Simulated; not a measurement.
# Bands by layer and vacuum level of the (001) face of hcp Tl (6-atom slab), part 3 of 3

How far below the vacuum do the levels of the (001) face of hcp Tl (6-atom slab) lie, and where along the normal do they sit? Spin–orbit coupling is left out of the bands unless a step names it.

DFT, PBEsol, plane-wave PAW, default files, scalar-relativistic.

So far. Step 2 (The crystal that the slab is cut from): At the Fermi level the DOS is 0.75 states/eV a cell, and on the broadened curves Tl 6p holds 73 % of the total there. Step 3 (Layer-resolved bands, DOS and potential): The largest force component on a free atom is 0.005 eV/Å, so the atoms are at rest for these settings too. At the Fermi level the DOS is 3.18 states/eV a cell, and on the broadened curves Tl 6p holds 78 % of the total there.

**4. Other settings**

This step: DFT, PBEsol, plane-wave PAW, default files, scalar-relativistic; changed: scf.algorithm = "density_mixing", crystal.symmetry = {"detect": false}.

Some settings are changed to see whether the read-outs move.

Contents of input.yaml:

```yaml
crystal:
  lattice:
    - [3.456, 0.0, 0.0]
    - [-1.728, 2.9929837955, 0.0]
    - [0.0, 0.0, 29.8125]
  atoms:
    - { symbol: Tl, position: [0.3333333333, 0.6666666667, 0.730416496] }
    - { symbol: Tl, position: [0.6666666667, 0.3333333333, 0.6376499573] }
    - { symbol: Tl, position: [0.3333333333, 0.6666666667, 0.546331237] }
    - { symbol: Tl, position: [0.6666666667, 0.3333333333, 0.453668763] }
    - { symbol: Tl, position: [0.3333333333, 0.6666666667, 0.3623500427] }
    - { symbol: Tl, position: [0.6666666667, 0.3333333333, 0.269583504] }
  symmetry: { detect: false }
kpoints:
  mp_grid: { grid: [12, 12, 1] }
scf:
  occupations: { method: fermi_dirac, width: 0.05 }
  n_extra_bands: 11
  algorithm: density_mixing
hamiltonian:
  xc: pbesol
  pseudopotentials: { kind: paw }
output:
  forces: true
  write_potential: true
  volumetric_format: []
  dos:
    projected: true
    de: 0.05
    e_range: [-30, 12]
    method: { smearing: { sigma: 0.15, scheme: gaussian } }
```

Launch:

```console
dft run input.yaml --threads 4 --pin off --max-ram 10240MiB --backend cpu --events-out ev --progress --plain --runs-dir out
```

Numbers of over 12 decimals in the logs are rounded to 6 here.

What it wrote:

```text
[...]
Crystal: 6 atoms, lattice volume = 308.373 Å³
Basis set: ecut = 420 eV, 5961 PW (Γ), exchange–correlation on 48×48×400 points (8 copies of the dense FFT grid, shifted against one another)
Bands: 50, of which v1, the nominal top of the filled ones, is band 39 counted from 1 (38 counted from 0)
Symmetry: 1 space group operations
k-points: 74 of 144 (time reversal used)
[...]
SCF iter   1: F=—  HF=-67773.594107 eV  |F-HF|=—  |Δ(HF+E_count)|=         —  Δρ=2.05e-3  dr2=2.43e-2  ethr=1.77e-3  ⟨swp⟩=7.0  Hψ=15567  notcnv=0  defer=48
[...]
SCF iter   7: F=-67773.586283 eV  HF=-67773.586283 eV  |F-HF|=1.49e-8  |Δ(HF+E_count)|=   6.54e-8  Δρ=2.44e-6  dr2=3.62e-8  ethr=1.28e-10  ⟨swp⟩=15.9  Hψ=29690  notcnv=0
SCF 1 converged in 7 iterations: F = -67773.586283 eV  dr2 = 3.62e-8
[...]
SCF converged after 7 iterations
Free energy (F): -67773.586283 eV
[...]
Internal energy: -67773.561668 eV  (E = F + TS)
E sigma→0 (E₀):  -67773.573976 eV
Entropy (-TS):   -0.024614 eV (-4.102 meV/atom)
Fermi energy:    4.065149 eV
[...]
--- Forces (eV/Å), atoms counted from 1 ---
  atom   1  Tl    -0.00000003     0.00000003    -0.00515099
  atom   2  Tl     0.00000002    -0.00000003    -0.00319987
  atom   3  Tl    -0.00000002     0.00000000     0.00453029
  atom   4  Tl    -0.00000000     0.00000000    -0.00453021
  atom   5  Tl    -0.00000000     0.00000000     0.00319973
  atom   6  Tl     0.00000002    -0.00000004     0.00515101
  max |Σ_I F_I| component: 3.52e-8 eV/Å
--- Band table (eV; the first three rows and the last of 74) ---
  k-point 0: bands = [... 35 lower, -1.6012, 1.6902, 3.1183, 4.9558, 6.6867, 7.4855, 8.2602, 8.5221, ... 7 higher]
  k-point 1: bands = [... 35 lower, -1.5034, 1.8512, 3.2498, 5.0623, 6.7819, 7.5971, 8.3619, 8.6237, ... 7 higher]
  k-point 2: bands = [... 35 lower, -1.2084, 2.3191, 3.6276, 5.3447, 7.0025, 7.9007, 8.2547, 8.5663, ... 7 higher]
  k-point 73: bands = [... 35 lower, -0.3731, 1.7105, 1.9083, 2.3546, 2.8343, 3.2642, 4.1415, 5.8340, ... 7 higher]
```

It took 19 s on 4 threads of Intel Xeon Platinum 8375C at 2.90GHz (Ice Lake), shared host; peak memory 1.3 GiB; 76 s of CPU time.

Numbers from this step:

```yaml
symmetry_operations: 1
```

This run's widths, added to any smearing of the DOS itself: Gaussian 0.15 eV, Lorentzian 0.05 eV plus 0.03 an eV of depth. The intensity by binding energy, zero at the Fermi level; values in % of the maximum within 13 eV:

```csv
binding energy (eV),21.2 eV,40.8 eV,100 eV,1486.7 eV,5950 eV
-1,0.750,0.0486,0.0501,0.0535,0.0595
0,40.9,0.150,0.198,0.306,0.556
1,87.7,0.271,0.366,0.592,1.09
2,40.7,0.161,0.202,0.293,0.507
3,2.33,0.109,0.117,0.136,0.170
4,36.7,0.248,0.452,0.906,1.79
5,36.2,0.341,0.507,0.848,1.53
6,36.4,0.421,0.552,0.827,1.37
7,30.4,0.507,0.603,0.802,1.20
8,24.6,0.723,0.800,0.963,1.28
9,14.9,1.31,1.37,1.50,1.71
10,3.67,3.94,3.99,4.15,4.22
11,-,58.5,59.6,62.5,62.7
12,-,31.6,31.6,31.4,31.4
13,-,3.06,3.07,3.08,3.08
```

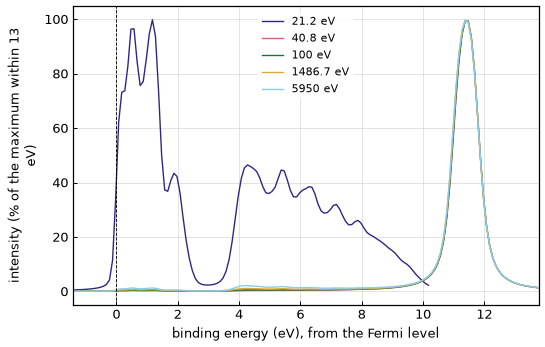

Intensity against binding energy.

Maxima picked by a test of local sharpness, so broad peaks and shoulders can be missing; peaks within 0.45 eV of a curve's cut are left out. Valence peaks, by row:

```csv
photon energy (eV),binding energy (eV),height (% of the maximum within 13 eV),main shell,its share (%)
21.2,7.85,26.13,Tl 6p,68.44
21.2,7.15,32.1,Tl 6p,67.76
21.2,6.35,38.6,Tl 6p,63.16
21.2,5.4,45.02,Tl 6p,51.55
21.2,4.25,46.47,Tl 6s,67.37
21.2,1.9,43.66,Tl 6p,96.62
21.2,1.2,100,Tl 6p,95.16
21.2,0.5,98.63,Tl 6p,93.56
21.2,0.2,73.55,Tl 6p,93.9
40.8,11.4,100,Tl 5d,99.98
100,11.4,100,Tl 5d,99.96
1487,11.4,100,Tl 5d,99.92
5950,11.4,100,Tl 5d,99.82
```

Spectra as before, but with a recipe of its own (widths, and in some runs the light), which changes peak heights and what is resolved: Gaussian 0.15 eV, Lorentzian 0.05 eV plus 0.03 times the binding energy, unpolarised light, analyser at 54.7°, emission 0° from the normal, Fermi edge at 300 K; some photon energies differ too.

The work function move by 0.00 eV at most against the base run, and the converged energy is the same to the last digits.

**5. What came out**

```yaml
work_function: 3.74 eV
```

In words: The Fermi level of the (001) face of hcp Tl (6-atom slab) lies 3.74 eV below the vacuum. No level with weight over 0.3 between −3.0 and 3.0 eV at the labelled points has over 36 % of its weight in the top region and under 6 % in the middle, the test used here for a surface state; levels near these limits can still be surface states of a thicker slab. At 21.2 eV the valence spectrum has its highest listed peaks within 9.75 eV at 0.6 eV (Tl 6p), 1.2 eV (Tl 6p), 1.9 eV (Tl 6p), 4.5 eV (Tl 6s) and 5.4 eV (Tl 6p). At 1486.7 eV the valence spectrum has its highest listed peak within 13 eV at 11.4 eV (Tl 5d). The shell named is the one with most of the intensity, cross sections included, not always the one with most states there. Semilocal functionals put filled localised shells such as Tl 5d too near the top of the filled states. Small or evenly spaced maxima in the DOS and spectra can be ripples of the k-mesh or the slab's few quantum-well levels. Spin–orbit coupling is left out, which matters for the heavy atoms here. The slab's own atoms span 13.7 Å, so bulk bands appear as a few quantum-well levels, and states of the two faces can mix.

[Logs are printed without paths, hosts, clocks, repeated set-up lines and the standing remarks that a program may print on its own settings, such as how far it seeks lower states.]

[Hosts, paths, dates, database ids (printed as entryN), source tags and the programs' standing remarks are cut or masked in the printed files.]

[Maps of the electrostatic potential energy from the program leave out the sawtooth potential of an applied field or a dipole correction, so their vacuum need not be flat; work functions include it.]
